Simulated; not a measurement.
# Al₃Cl₉ (charge −1): geometry relaxation (part 1 of 2)

- system: Al₃Cl₉, charge −1, multiplicity 2
- method: UKS PBE-D4/def2-SVP

The geometry: PBE-D4/def2-SVP start. Figures and captions count atoms from 1; the log counts them from 0 in places.

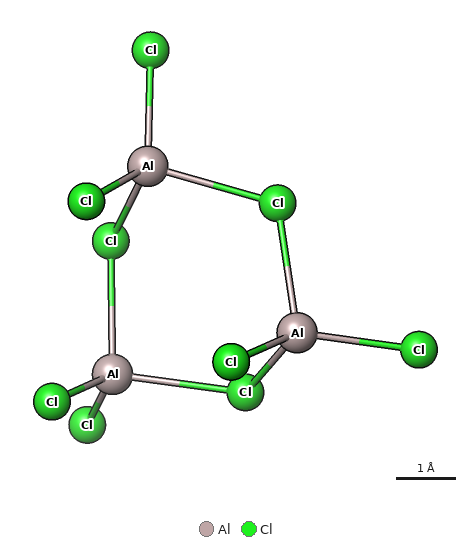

*The structure as given in the input (ball-and-stick view, seen at a tilt). Sticks mark near contacts.*

## Input file
```yaml
crystal:
  periodic: [false, false, false]
  atoms:
    - {symbol: Al, position_ang: [0.620501, 1.501109, -1.526382]}
    - {symbol: Al, position_ang: [-0.651512, 0.676916, 2.022443]}
    - {symbol: Al, position_ang: [-0.062611, -2.168491, -0.528006]}
    - {symbol: Cl, position_ang: [0.104885, 2.797229, -3.091745]}
    - {symbol: Cl, position_ang: [1.341520, 0.474983, 2.615319]}
    - {symbol: Cl, position_ang: [-2.191754, 1.311439, 3.295829]}
    - {symbol: Cl, position_ang: [-1.142881, -3.795387, -1.291585]}
    - {symbol: Cl, position_ang: [-1.417205, -1.281376, 1.100964]}
    - {symbol: Cl, position_ang: [2.566595, 1.262014, -0.805146]}
    - {symbol: Cl, position_ang: [-0.267067, -0.530693, -2.124427]}
    - {symbol: Cl, position_ang: [1.910065, -2.292775, 0.148129]}
    - {symbol: Cl, position_ang: [-0.810546, 2.045031, 0.184596]}
basis:
  gaussian: {orbitals: def2-SVP}
total_charge: -1
magnetization: {spin_polarized: true, initial_magnetization: 1}
hamiltonian: {xc: pbe, dispersion: d4}
scf: {lower_state_search: "off"}
output: {orbitals: {seedname: orbitals}}
relax: {f_tol: 0.03, max_steps: 70}
```

Run as:
```bash
dft run in.yaml --threads 4 --pin off --events-out ev --progress --plain --max-ram 6963MiB
```

## Log
```
Functional definition: PBE
  name "PBE"
  cite "Perdew, Burke & Ernzerhof, Phys. Rev. Lett. 77, 3865 (1996) doi:10.1103/PhysRevLett.77.3865"
  parent pbe
  parameter kappa = 0.804
  parameter beta = 0.06672455060314922
  exchange = pbe_x(kappa = kappa, mu = beta*pi^2/3)
  correlation = pbe_c(beta = beta)
these checks for a lower state are left out or cut short: stability, starts, cluster_reference, orbital_swaps, neighbouring_geometries, increment
2334 factors; their error is unknown
mean field evaluation 1: about -132413.1961 eV, gradient 1.8e1 eV
mean field evaluation 2: about -132410.1279 eV, gradient 3.0e1 eV
mean field evaluation 4: about -132415.0921 eV, gradient 7.2e-1 eV
mean field evaluation 8: about -132415.0987 eV, gradient 5.1e-2 eV
mean field evaluation 16: about -132414.9418 eV, gradient 1.8e-4 eV
mean field -132414.94177269 eV, -4866.1593560753 hartree, gradient 2.2e-6 eV, S^2 0.751003; 0 other end points of the search recorded, 0 dependent functions left out
the calculation of the forces begins
reference -132414.94183829 eV, -4866.1593584859 hartree; 97, 96 occupied and 119, 120 virtual orbitals, 2334 factors
relax step   1: F+E_penalty+E_count = -132415.87059102 eV  Δ(F+E_penalty+E_count) = +0.000e0 eV  max|allowed force component| = 1.137e0 eV/Å  Δτ_max = 0.0000 Å  (17 SCF iters, accepted)
these checks for a lower state are left out or cut short: stability, starts, cluster_reference, orbital_swaps, neighbouring_geometries, increment
2334 factors; their error is unknown
mean field -132415.50036705 eV, -4866.1798840393 hartree, gradient 1.1e-6 eV, S^2 0.751430; 0 other end points of the search recorded, 0 dependent functions left out
[... from here on the field's lines of each further geometry are left out, up to the last ...]
relax step   2: F+E_penalty+E_count = -132416.37412625 eV  Δ(F+E_penalty+E_count) = -5.035e-1 eV  max|allowed force component| = 3.278e-1 eV/Å  Δτ_max = 0.1973 Å  (23 SCF iters, accepted)
relax step   3: F+E_penalty+E_count = -132416.48659633 eV  Δ(F+E_penalty+E_count) = -1.125e-1 eV  max|allowed force component| = 1.033e-1 eV/Å  Δτ_max = 0.1947 Å  (19 SCF iters, accepted)
relax step   4: F+E_penalty+E_count = -132416.48165785 eV  Δ(F+E_penalty+E_count) = +4.938e-3 eV  max|allowed force component| = 2.710e-1 eV/Å  Δτ_max = 0.0742 Å  (20 SCF iters, rejected (line search))
relax step   5: F+E_penalty+E_count = -132416.49796445 eV  Δ(F+E_penalty+E_count) = -1.137e-2 eV  max|allowed force component| = 2.778e-2 eV/Å  Δτ_max = 0.0360 Å  (19 SCF iters, accepted)
relax step   6: F+E_penalty+E_count = -132416.49897779 eV  Δ(F+E_penalty+E_count) = -1.013e-3 eV  max|allowed force component| = 1.914e-2 eV/Å  Δτ_max = 0.0197 Å  (20 SCF iters, accepted)
relax step   7: F+E_penalty+E_count = -132416.49996059 eV  Δ(F+E_penalty+E_count) = -9.828e-4 eV  max|allowed force component| = 3.199e-2 eV/Å  Δτ_max = 0.0223 Å  (21 SCF iters, accepted)
relax step   8: F+E_penalty+E_count = -132416.50824059 eV  Δ(F+E_penalty+E_count) = -8.280e-3 eV  max|allowed force component| = 2.684e-1 eV/Å  Δτ_max = 0.1954 Å  (24 SCF iters, accepted)
relax step   9: F+E_penalty+E_count = -132416.51623831 eV  Δ(F+E_penalty+E_count) = -7.998e-3 eV  max|allowed force component| = 6.696e-1 eV/Å  Δτ_max = 0.1933 Å  (24 SCF iters, accepted)
relax step  10: F+E_penalty+E_count = -132416.57187236 eV  Δ(F+E_penalty+E_count) = -5.563e-2 eV  max|allowed force component| = 1.024e0 eV/Å  Δτ_max = 0.1392 Å  (23 SCF iters, accepted)
relax step  11: F+E_penalty+E_count = -132416.74093912 eV  Δ(F+E_penalty+E_count) = -1.691e-1 eV  max|allowed force component| = 1.124e0 eV/Å  Δτ_max = 0.1935 Å  (23 SCF iters, accepted)
relax step  12: F+E_penalty+E_count = -132416.99034852 eV  Δ(F+E_penalty+E_count) = -2.494e-1 eV  max|allowed force component| = 2.566e-1 eV/Å  Δτ_max = 0.2000 Å  (23 SCF iters, accepted)
relax step  13: F+E_penalty+E_count = -132417.07003847 eV  Δ(F+E_penalty+E_count) = -7.969e-2 eV  max|allowed force component| = 1.552e-1 eV/Å  Δτ_max = 0.2000 Å  (18 SCF iters, accepted)
relax step  14: F+E_penalty+E_count = -132417.09491929 eV  Δ(F+E_penalty+E_count) = -2.488e-2 eV  max|allowed force component| = 2.783e-1 eV/Å  Δτ_max = 0.2000 Å  (18 SCF iters, accepted)
relax step  15: F+E_penalty+E_count = -132417.11891926 eV  Δ(F+E_penalty+E_count) = -2.400e-2 eV  max|allowed force component| = 1.333e-1 eV/Å  Δτ_max = 0.1117 Å  (17 SCF iters, accepted)
relax step  16: F+E_penalty+E_count = -132417.15188019 eV  Δ(F+E_penalty+E_count) = -3.296e-2 eV  max|allowed force component| = 2.509e-1 eV/Å  Δτ_max = 0.1940 Å  (18 SCF iters, accepted)
relax step  17: F+E_penalty+E_count = -132417.17648291 eV  Δ(F+E_penalty+E_count) = -2.460e-2 eV  max|allowed force component| = 2.365e-1 eV/Å  Δτ_max = 0.1947 Å  (18 SCF iters, accepted)
relax step  18: F+E_penalty+E_count = -132417.19289851 eV  Δ(F+E_penalty+E_count) = -1.642e-2 eV  max|allowed force component| = 1.961e-1 eV/Å  Δτ_max = 0.1956 Å  (18 SCF iters, accepted)
relax step  19: F+E_penalty+E_count = -132417.20923888 eV  Δ(F+E_penalty+E_count) = -1.634e-2 eV  max|allowed force component| = 7.915e-2 eV/Å  Δτ_max = 0.2000 Å  (18 SCF iters, accepted)
relax step  20: F+E_penalty+E_count = -132417.21404178 eV  Δ(F+E_penalty+E_count) = -4.803e-3 eV  max|allowed force component| = 5.028e-2 eV/Å  Δτ_max = 0.1032 Å  (17 SCF iters, accepted)
the calculation of the forces begins
reference -132416.34004823 eV, -4866.2107417534 hartree; 97, 96 occupied and 119, 120 virtual orbitals, 2334 factors
relax step  21: F+E_penalty+E_count = -132417.21524044 eV  Δ(F+E_penalty+E_count) = -1.199e-3 eV  max|allowed force component| = 5.905e-2 eV/Å  Δτ_max = 0.1317 Å  (17 SCF iters, accepted)
these checks for a lower state are left out or cut short: stability, starts, cluster_reference, orbital_swaps, neighbouring_geometries, increment
2334 factors; their error is unknown
mean field -132416.34130515 eV, -4866.2107879445 hartree, gradient 1.3e-6 eV, S^2 0.751336; 0 other end points of the search recorded, 0 dependent functions left out
the calculation of the forces begins
reference -132416.34136306 eV, -4866.2107900727 hartree; 97, 96 occupied and 119, 120 virtual orbitals, 2334 factors
relax step  22: F+E_penalty+E_count = -132417.21644908 eV  Δ(F+E_penalty+E_count) = -1.209e-3 eV  max|allowed force component| = 2.207e-2 eV/Å  Δτ_max = 0.0352 Å  (19 SCF iters, accepted)
```

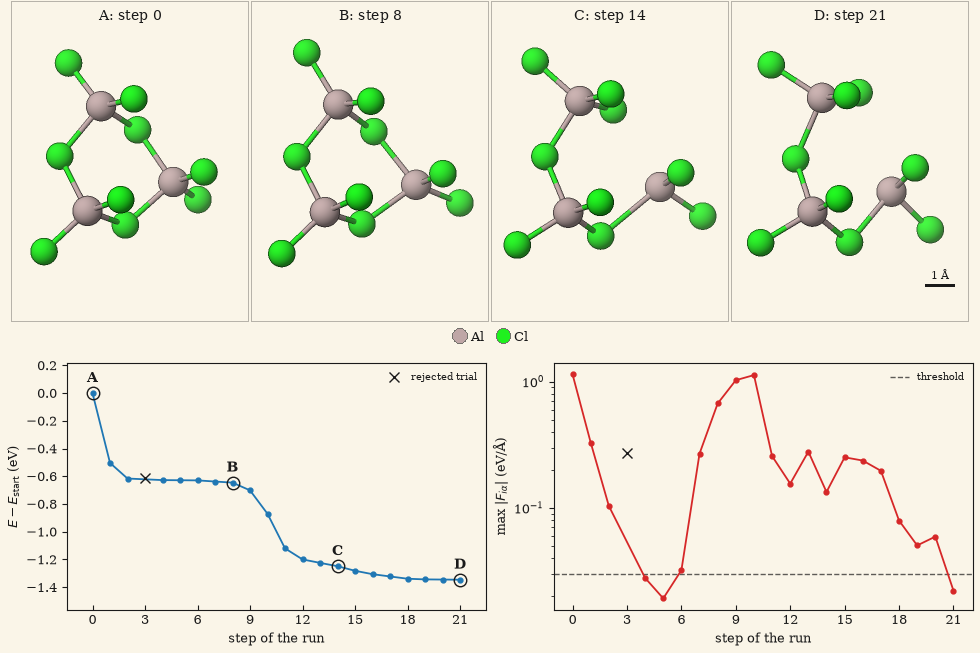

*Frames of the relaxation (ball-and-stick view, seen at a tilt) above the curves, on which the letters mark them (the first geometry is step 0 here and step 1 in the log).*

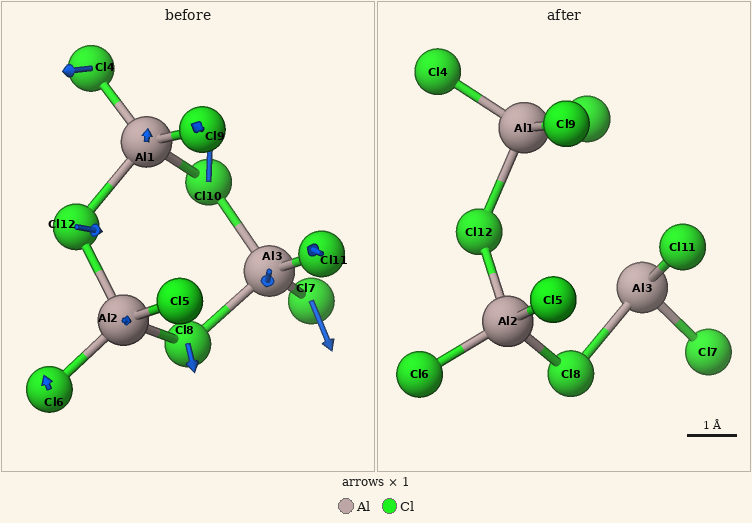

*Before (left) and after (right) the relaxation, at one scale (ball-and-stick view, seen at a tilt). The blue arrows give the displacements, at true length.*

The atom that moves furthest after the best rigid fit is Cl10 (1.31 Å). By element the largest moves are Cl 1.31 Å, Al 0.60 Å. Distances before and after: Al3–Cl10 2.296 → 3.670 Å, Al3–Cl8 2.297 → 2.572 Å, Al1–Cl10 2.296 → 2.139 Å, Al3–Cl7 2.097 → 2.175 Å. Bonds break: Al3–Cl10 (2.30 → 3.67 Å). Among the angles that change: Cl8–Al3–Cl11 110.5° → 97.3°, Al1–Cl12–Al2 114.3° → 125.2°, Cl7–Al3–Cl11 123.9° → 113.2°. The energy falls by 1.346 eV in 21 geometry steps. Largest force component: 1.1 eV/Å at the start, 0.022 eV/Å at the end. The line search rejected the trial step at point 3 (counted from 0) and went back. (Atoms are counted from 1 in the order of the input.)

```
Total energy: -132417.21650699 eV, -4866.2429510188 hartree
Atom 0 at     0.759210     1.630200    -1.737802 Å, force     0.005338    -0.009895    -0.016728 eV/Å
Atom 1 at    -0.629337     0.452723     1.957052 Å, force    -0.016700    -0.013318    -0.017340 eV/Å
Atom 2 at    -0.597457    -2.433203    -0.581842 Å, force    -0.013927     0.011877    -0.012838 eV/Å
Atom 3 at     0.166993     3.542901    -2.496345 Å, force     0.006817    -0.008982     0.002617 eV/Å
Atom 4 at     1.379497     0.518141     2.601145 Å, force     0.001100     0.001340     0.003219 eV/Å
Atom 5 at    -2.031525     1.522002     3.157231 Å, force     0.004533    -0.000306    -0.000170 eV/Å
Atom 6 at    -1.195039    -4.516573    -0.398442 Å, force    -0.001097    -0.006656     0.001965 eV/Å
Atom 7 at    -1.425805    -1.605279     1.708558 Å, force     0.003823     0.015847     0.013775 eV/Å
Atom 8 at     2.631641     1.620398    -0.740885 Å, force    -0.006183     0.007497    -0.007331 eV/Å
Atom 9 at     0.364048     0.041517    -3.115255 Å, force     0.005451     0.015764     0.007343 eV/Å
Atom 10 at     1.511456    -2.119142    -0.239186 Å, force     0.020703    -0.007909     0.003414 eV/Å
Atom 11 at    -0.933691     1.346313    -0.114238 Å, force    -0.009859    -0.005260     0.022075 eV/Å
Dipole moment:    -0.224123     0.142072     0.206539 e Å
Checks for a lower state left out: stability, starts, cluster_reference, orbital_swaps, neighbouring_geometries, increment
```

Run time: the PBE-D4/def2-SVP relaxation behind this (12 atoms in its input) needed 2 min on 4 threads of Arm Neoverse V2. The host was shared, so the time is rough. The program was a development build.
